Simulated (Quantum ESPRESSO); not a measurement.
# CdSe: pressure against volume, fitted and tested on a withheld row

System: CdSe, 1 Cd and 1 Se in the cell, space group F-43m. From the study “CdSe (F-43m): a volume series of phonon spectra”.

Method: DFT PBE, scalar-relativistic, plane waves, GBRV ultrasoft pseudopotentials (Quantum ESPRESSO 7.5). Settings shared by all rows: cutoff 40 Ry, 12×12×12 k-mesh, fixed occupations, SCF threshold 1.00e-12 Ry. The printed pressures lie 0.17 GPa below −dE/dV of the same runs on average, in a series that spans 3.8 GPa: energy and stress disagree, as they do when the basis is incomplete, so the pressures are not converged. The supercell is 7.3 Å across at its narrowest and was not tested against a larger one: only its own wavevectors are exact, and acoustic branches between them, with the entropy at low temperature, can be off.

Each row is one run; the cell is scaled evenly and the fractional positions agree within 0.0002.

Results; the value marked ? is withheld (times on 8 MPI ranks of Arm Neoverse N1, shared host):

| volume (Å³/atom) | pressure (GPa) | time |
| --- | --- | --- |
| 28.807 | ? | 13 s |
| 29.253 | 0.781 | 15 s |
| 29.698 | 0.064 | 15 s |
| 30.144 | -0.594 | 15 s |
| 30.589 | -1.198 | 15 s |
| 31.035 | -1.752 | 13 s |
| 31.48 | -2.261 | 12 s |

Q: Choose a law, fit it, and give the withheld pressure (volume = 28.807 Å³/atom).

**Law.** The bulk modulus is B = −dP/d ln V, and it changes with volume, so the pressure is fitted as a parabola in u = ln(V/30.144). In symbols, P = c0 + c1 u + c2 u², with pressure in GPa.

**Fit.** Least squares on 6 rows gives c0 = -0.59348, c1 = -42.7606 and c2 = 100.118.

| volume (Å³/atom) | u | computed | fit | computed − fit |
| --- | --- | --- | --- | --- |
| 29.253 | -0.030004 | 0.781 | 0.7796 | 0.0014 |
| 29.698 | -0.014906 | 0.064 | 0.0662 | -0.0022 |
| 30.144 | 0 | -0.594 | -0.5935 | -0.0005 |
| 30.589 | 0.014655 | -1.198 | -1.1986 | 0.0006 |
| 31.035 | 0.02913 | -1.752 | -1.7541 | 0.0021 |
| 31.48 | 0.043367 | -2.261 | -2.2596 | -0.0014 |

At V = 30.144, where u = 0, the slope gives B = −dP/d ln V = 42.8 GPa. The fit crosses zero pressure at u = -0.0135, V = 29.74 Å³/atom.

**Prediction.** At volume = 28.807 Å³/atom, u = -0.045367, so the law predicts 1.5525 GPa. The computed value is 1.559 GPa, 0.0065 above the prediction (0.4 % of it). The row lies beyond the fitted rows, so this is an extrapolation. The miss is 4.3 times the rms residual of the fit, 0.0015.

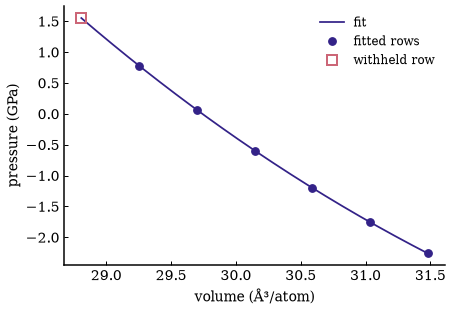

The rows, the fitted law and the withheld row.

[Hosts, paths, dates, database ids (printed as entryN), source tags and the programs' standing remarks are cut or masked in the printed files.]

[A step with changed settings may run another functional than the one named; its input shows which.]
